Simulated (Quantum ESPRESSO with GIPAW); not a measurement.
# Chemical-shift anisotropy of ⁸⁹Y in YPO₄

Xenotime-(Y) (YPO₄), tetragonal, space group I4₁/amd (No. 141). The magnetic shielding tensors come from a GIPAW calculation (PBEsol, Quantum ESPRESSO), after the atoms had been relaxed in the given cell. The plot shows what the Y site would give in a powder that doesn't spin, from the shielding tensor alone; couplings to other nuclei are left out, and 1.2 ppm of broadening is added. No reference line is used, so all values count from the isotropic shift.

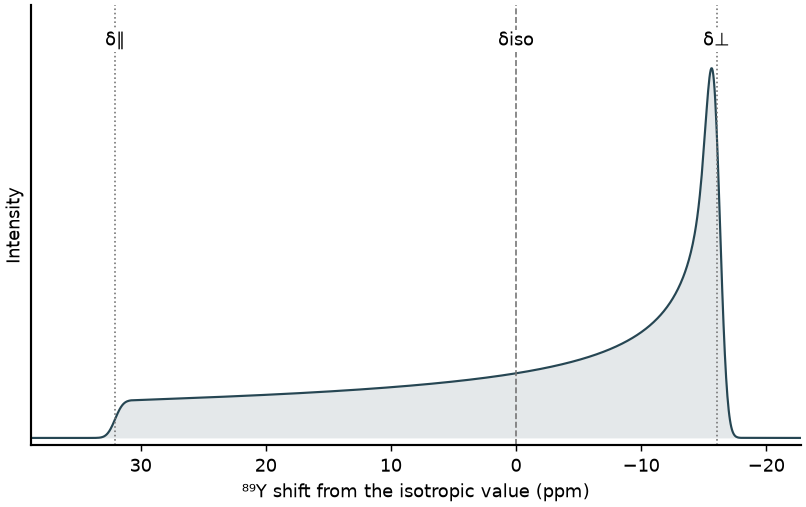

Each Y atom has eight O at 2.30 to 2.37 Å. Two of the three principal shifts coincide, so the pattern has one high edge at δ⊥ = −16.0 ppm, where the field lies across the unique axis, and runs out at δ∥ = 32.0 ppm, where it lies along it. Far more crystallites have the axis across the field than along it, which is why the edge at δ⊥ is the high one. The span is 48.0 ppm and the skew −1.00. Fast spinning at the magic angle would gather all this into one line at zero, the mean of the three.

Wall times in the study that this comes from, which may hold more runs than are used here (PBEsol, YPO4, 12 atoms, k-mesh 3×3×3, cutoff 55 Ry), all on 4 MPI ranks of Arm Neoverse V1, shared host:

| program | run | wall time |
| --- | --- | --- |
| Quantum ESPRESSO's pw.x | SCF | 93 s |
| Quantum ESPRESSO's gipaw.x | NMR shieldings | 7.3 min |

Each time is that of one step. Some steps read the files of earlier runs, which need not all be listed here.

[This study's Quantum ESPRESSO runs used a patched development version (8.0dev).]
